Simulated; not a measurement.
# Which axis? Three views of PbRh

PbRh, hexagonal, space group P6̄2m (No. 189), with a = 5.682 Å and c = 4.425 Å. The picture shows the structure after relaxing cell and atoms with PBEsol.

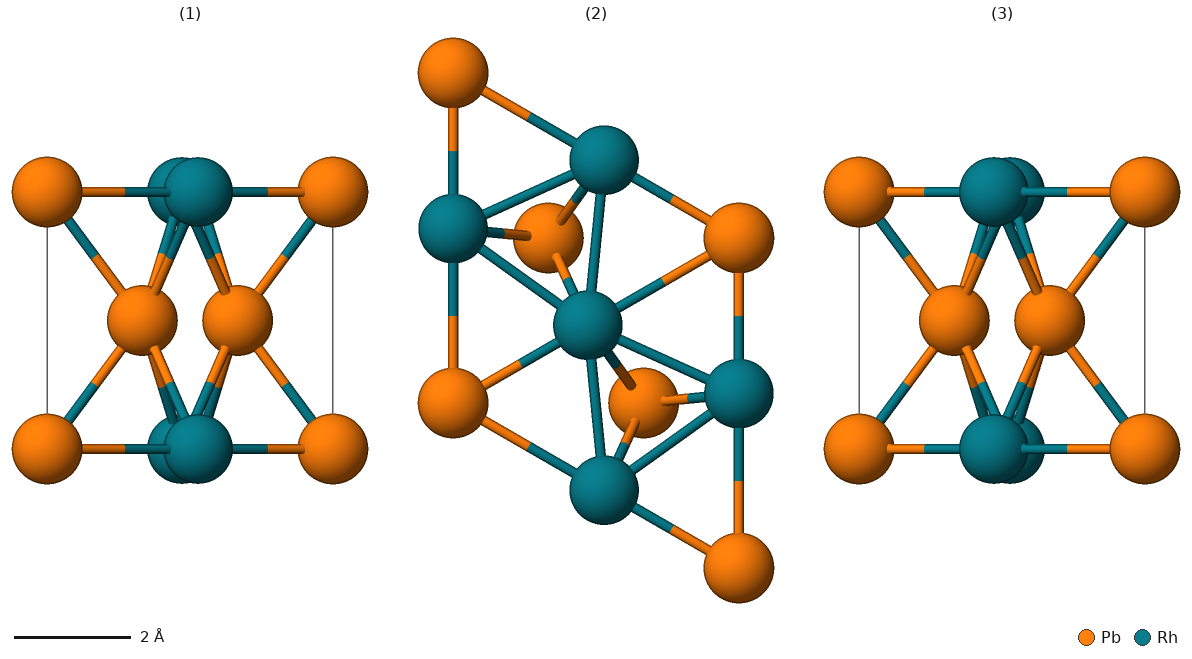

**Which panel looks down c?** Panel (2). Down c the outline of a hexagonal cell is a rhombus with angles of 60° and 120°, 5.68 Å on a side. The other two show rectangles of 4.92 by 4.42 Å, since a and b make an angle of 120° and so one of them is seen foreshortened.

Atoms that lie behind one another merge in such a view: the 20 balls drawn show at 10 places down a, 10 places down b and 11 places down c.

Cost of the run (cell relaxation, PBEsol, RhPb, 6 atoms, k-mesh 6×6×8, cutoff 420 eV): 4 s of wall time on 1 × NVIDIA GB200 with 16 threads of Arm Neoverse V2, shared host.
